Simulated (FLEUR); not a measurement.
# HoS: which magnetic order is lowest, part 3 of 3

A self-consistent run ends on one state, which hangs on the start. Several orders of HoS are started in FLEUR and their energies compared.

FLEUR MaX-R8.1; PBE with U = 6 eV on Ho f; all-electron FLAPW, Dirac cores, scalar-relativistic bands.

So far, largest spin moment in the muffin-tin sphere (μB): step 2 (order 1, typed as ferro +) 3.93; step 3 (run 2 (antiferro q=(0,1/2,1/2) +-)) 3.96; step 4 (order 3, typed as antiferro q=(0,0,1/2) +-) 3.99.

**6. Spin–orbit coupling, moments along [001]**

Level of this step: PBE with U = 6 eV on Ho f; all-electron FLAPW, Dirac cores, scalar-relativistic bands with spin-orbit coupling (FLEUR).

Spin–orbit coupling ties the spins to the lattice and lets orbital moments form.

A new self-consistent run of the start antiferro q=(0,0,1/2) +-, with the moments along z. Here n_mmp_mat seeds f states of whole m by Hund's three rules.

The input, inp.xml:

```
<?xml version="1.0" encoding="UTF-8" standalone="no"?>
<fleurInput fleurInputVersion="0.39">
   <comment>
      HoS
   </comment>
   <calculationSetup>
      <cutoffs Kmax="3.77" Gmax="11.3" GmaxXC="11.3" numbands="134"/>
      <scfLoop itmax="130" minDistance="0.0001" maxIterBroyd="15" imix="Anderson" alpha="0.05" precondParam="0.0" spinf="2.0" sdNocoIR="T"/>
      <coreElectrons ctail="T" frcor="F" kcrel="0" coretail_lmax="0"/>
      <xcFunctional name="pbe" relativisticCorrections="F"/>
      <magnetism jspins="2"/>
      <soc l_soc="T" theta="0.0" phi="0.0" spav="F"/>
      <expertModes spex="0" secvar="F"/>
      <geometryOptimization l_f="F" forcealpha="1.0" forcemix="BFGS" epsdisp="0.00001" epsforce="0.00001"/>
      <ldaU l_linMix="F" mixParam="0.05" spinf="1.0"/>
   </calculationSetup>
   <cell>
      <bzIntegration valenceElectrons="54.0" mode="hist" fermiSmearingEnergy="0.00293995">
         <kPointListSelection listName="default-1"/>
         <xi:include xmlns:xi="http://www.w3.org/2001/XInclude" href="kpts.xml"> </xi:include>
      </bzIntegration>
      <xi:include xmlns:xi="http://www.w3.org/2001/XInclude" href="sym.xml"> </xi:include>
      <bulkLattice scale="1.0">
         <bravaisMatrix>
            <row-1>    0.0000000000000000     5.1636766354694998     5.1636766354694998</row-1>
            <row-2>    5.1636766354694998     0.0000000000000000     5.1636766354694998</row-2>
            <row-3>   10.3273532709389997    10.3273532709389997     0.0000000000000000</row-3>
         </bravaisMatrix>
      </bulkLattice>
   </cell>
   <atomSpecies>
      <species name="Holmium (H4.000" element="Ho" atomicNumber="67">
         <mtSphere radius="2.8" gridPoints="925" logIncrement="0.014"/>
         <atomicCutoffs lmax="10" lnonsphr="8"/>
         <electronConfig flipSpins="F">
            <coreConfig>(1s1/2) (2s1/2) (2p1/2) (2p3/2) (3s1/2) (3p1/2) (3p3/2) (4s1/2) (3d3/2) (3d5/2) (4p1/2) (4p3/2) (4d3/2) (4d5/2)</coreConfig>
            <valenceConfig>(5s1/2) (5p1/2) (5p3/2) (6s1/2) (4f5/2) (4f7/2)</valenceConfig>
            <stateOccupation state="(4f5/2)" spinUp="3.0" spinDown="1.7142857142857"/>
            <stateOccupation state="(4f7/2)" spinUp="4.0" spinDown="2.2857142857143"/>
         </electronConfig>
         <energyParameters s="6" p="6" d="5" f="4"/>
         <ldaU l="3" U="6.0" J="0.0" l_amf="F"/>
         <lo type="SCLO" l="0" n="5" eDeriv="0"/>
         <lo type="SCLO" l="1" n="5" eDeriv="0"/>
      </species>
      <species name="Holmium (H-4.000" element="Ho" atomicNumber="67">
         <mtSphere radius="2.8" gridPoints="925" logIncrement="0.014"/>
         <atomicCutoffs lmax="10" lnonsphr="8"/>
         <electronConfig flipSpins="F">
            <coreConfig>(1s1/2) (2s1/2) (2p1/2) (2p3/2) (3s1/2) (3p1/2) (3p3/2) (4s1/2) (3d3/2) (3d5/2) (4p1/2) (4p3/2) (4d3/2) (4d5/2)</coreConfig>
            <valenceConfig>(5s1/2) (5p1/2) (5p3/2) (6s1/2) (4f5/2) (4f7/2)</valenceConfig>
            <stateOccupation state="(4f5/2)" spinUp="1.7142857142857" spinDown="3.0"/>
            <stateOccupation state="(4f7/2)" spinUp="2.2857142857143" spinDown="4.0"/>
         </electronConfig>
         <energyParameters s="6" p="6" d="5" f="4"/>
         <ldaU l="3" U="6.0" J="0.0" l_amf="F"/>
         <lo type="SCLO" l="0" n="5" eDeriv="0"/>
         <lo type="SCLO" l="1" n="5" eDeriv="0"/>
      </species>
      <species name="Sulfur (S)" element="S" atomicNumber="16">
         <mtSphere radius="1.99" gridPoints="659" logIncrement="0.018"/>
         <atomicCutoffs lmax="8" lnonsphr="6"/>
         <electronConfig flipSpins="F">
            <coreConfig>(1s1/2) (2s1/2) (2p1/2) (2p3/2)</coreConfig>
            <valenceConfig>(3s1/2) (3p1/2) (3p3/2)</valenceConfig>
            <stateOccupation state="(3p1/2)" spinUp="0.666667" spinDown="0.666667"/>
            <stateOccupation state="(3p3/2)" spinUp="1.333333" spinDown="1.333333"/>
         </electronConfig>
         <energyParameters s="3" p="3" d="3" f="4"/>
      </species>
   </atomSpecies>
   <atomGroups>
      <atomGroup species="Holmium (H4.000">
         <relPos label="                   1">.0000000000 .0000000000 .0000000000</relPos>
         <force calculate="T" relaxXYZ="TTT"/>
      </atomGroup>
      <atomGroup species="Holmium (H-4.000">
         <relPos label="                   2">.0000000000 .0000000000 1.000/2.000</relPos>
         <force calculate="T" relaxXYZ="TTT"/>
      </atomGroup>
      <atomGroup species="Sulfur (S)">
         <relPos label="                   3">1.000/2.000 1.000/2.000 1.000/4.000</relPos>
         <relPos label="                   4">1.000/2.000 1.000/2.000 -1.000/4.000</relPos>
         <force calculate="T" relaxXYZ="TTT"/>
      </atomGroup>
   </atomGroups>
   <output dos="F" band="F" slice="F">
      <bandDOS minEnergy="-.5*Htr" maxEnergy="0.5*Htr" sigma="0.015" storeEVData="T"/>
      <plotting iplot="0" polar="F">
         <plot TwoD="T" vec1="  1.0  0.0  0.0" vec2="  0.0  1.0  0.0" vec3="  0.0  0.0  1.0" zero="  0.0  0.0  0.0" file="plot"/>
      </plotting>
      <moessbauerParams electricFieldGradient="F" isomerShift="F" coreHyperfine="F" valenceHyperfine="F"/>
   </output>
</fleurInput>
```

The input, crystal.txt:

```
HoS
&input film=F cartesian=F /
0.00000000000  2.73250000000  2.73250000000
2.73250000000  0.00000000000  2.73250000000
5.46500000000  5.46500000000  0.00000000000
1.8897261246
1.0 1.0 1.0

4
67 0.00000000000  0.00000000000  0.00000000000 : 4.000
67 0.00000000000  0.00000000000  0.50000000000 : -4.000
16 0.50000000000  0.50000000000  0.25000000000
16 0.50000000000  0.50000000000  0.75000000000

&soc 0.0000000 0.0000000 /
&kpt div1=8 div2=8 div3=4 gamma=T /
```

Launch:

```
$ OMP_NUM_THREADS=1 inpgen -f crystal.txt > inpgen.log  # inp.xml is then edited as shown
$ OMP_NUM_THREADS=1 mpirun -n 4 fleur_MPI > fleur.log
```

The program printed:

```text
[banner, memory and clock lines left out]
Welcome to FLEUR        (www.flapw.de)
      MaX-Release 8.1          (www.max-centre.eu)

 ========== k-point set info ==========
 Selected k-point list: default-1
 k-point list type: mesh
 8 x 8 x 4
 Number of k points: 132

 [... set-up left out ...]
 Iteration:     1   Distance:      36.96955617 me/bohr^3
 Iteration:     2   Distance:      30.64719336 me/bohr^3
 Iteration:     3   Distance:      27.99706538 me/bohr^3
 Iteration:     4   Distance:      29.32807673 me/bohr^3
 Iteration:     5   Distance:      18.47654557 me/bohr^3
 Iteration:     6   Distance:       7.37813229 me/bohr^3
 Iteration:     7   Distance:      15.94183756 me/bohr^3
 Invalid elements in DFT+U matrix after mixing:
 Reset of history
 Iteration:     8   Distance:      15.25036371 me/bohr^3
[... lines left out ...]
[... 18 iterations left out ...]
[... lines left out ...]
 Iteration:    33   Distance:       2.69209557 me/bohr^3
 Iteration:    34   Distance:       2.25349656 me/bohr^3
 Iteration:    35   Distance:       0.66445588 me/bohr^3
 Iteration:    36   Distance:       2.85038526 me/bohr^3
 Iteration:    37   Distance:       3.22939324 me/bohr^3
 Iteration:    38   Distance:       2.51439397 me/bohr^3

--- out.xml (last complete iteration) ---
<iteration numberForCurrentRun="   37" overallNumber="   37">
         [... left out ...]
         <bandgap value="0.0000000004" units="eV"/>
         <sumValenceSingleParticleEnergies value="-3.7157472388" units="Htr"/>
         <FermiEnergy value="0.3708185178" units="Htr"/>
         [... left out ...]
         <magneticMomentsInMTSpheres units="muBohr">
            <globalMagMoment atomType="1" vec="0.00000   0.00000   3.41563"/>
            <globalMagMoment atomType="2" vec="0.00000   0.00000  -3.42512"/>
            <globalMagMoment atomType="3" vec="0.00000   0.00000   0.00000"/>
         </magneticMomentsInMTSpheres>
         <orbitalMomentsInMTSpheres units="muBohr">
            <globalMagMoment atomType="1" vec="-0.00295  -0.00295   5.88914"/>
            <globalMagMoment atomType="2" vec="0.00252   0.00252  -5.88907"/>
            <globalMagMoment atomType="3" vec="0.00000   0.00000   0.00000"/>
         </orbitalMomentsInMTSpheres>
         [... left out ...]
         <totalEnergy value="   -26055.7883153893" units="Htr">
            <sumOfEigenvalues value="   -15924.3182422560">
               <coreElectrons value="-15920.6024950172"/>
               <valenceElectrons value="-3.7157472388"/>
            </sumOfEigenvalues>
         [... left out ...]
            <freeEnergy value="-26055.7918104769"/>
            <extrapolationTo0K value="-26055.7900629331"/>
         </totalEnergy>
         [... left out ...]
         <ldaUDensityMatrixConvergence>
            <distance spin="1" distance="0.089056"/>
            <distance spin="2" distance="0.079204"/>
         </ldaUDensityMatrixConvergence>
         <densityConvergence units="me/bohr^3">
            <chargeDensity spin="1" distance="2.3721342816"/>
            <chargeDensity spin="2" distance="2.0782114245"/>
            <overallChargeDensity distance="3.2293932418"/>
            <spinDensity distance="3.0761968141"/>
         </densityConvergence>
      </iteration>
```

Run time: 19 min. Hardware: 4 MPI ranks of Arm Neoverse V2, shared host; peak memory 1.1 GiB.

The run was cut off at its time limit.

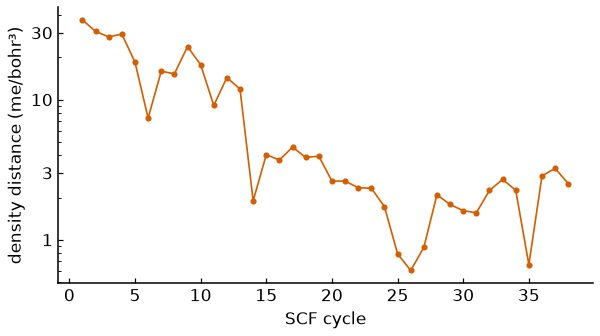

Distance of input and output densities by cycle.

After 38 cycles the density distance stands at 2.5 me/bohr³, above the threshold of 0.0001.

**7. Summary of results**

| Quantity | Value |
| --- | --- |
| lowest state found | antiferromagnetic (typed antiferro q=(0,0,1/2) +-) |
| largest site spin moment | 3.99 μB |
| next finished state | antiferromagnetic, 4.90 meV a seeded atom higher |

**Reading.** The lowest state found is antiferromagnetic, reached from the start antiferro q=(0,0,1/2) +-, with moments up to 3.99 μB. The next finished state costs 4.9 meV a seeded atom. The self-consistent run with spin–orbit coupling gave no result. Only 3 starts were tried; other patterns of signs, canted and longer-period orders were not. Open f shells have many stationary orbital fillings, so the state need not be the lowest, and spin-only moments miss the orbital part.

[Logs and program files are shortened in this print: banners, set-up blocks, solver, clock and traceback lines can be left out without a mark of their own.]

[Logs are printed without paths, hosts, clocks, repeated set-up lines and the standing remarks that a program may print on its own settings, such as how far it seeks lower states.]

[Hosts, paths, dates, database ids (printed as entryN), source tags and the programs' standing remarks are cut or masked in the printed files.]

[Where a cell is said to come from a database of computed structures, the database is the Materials Project.]
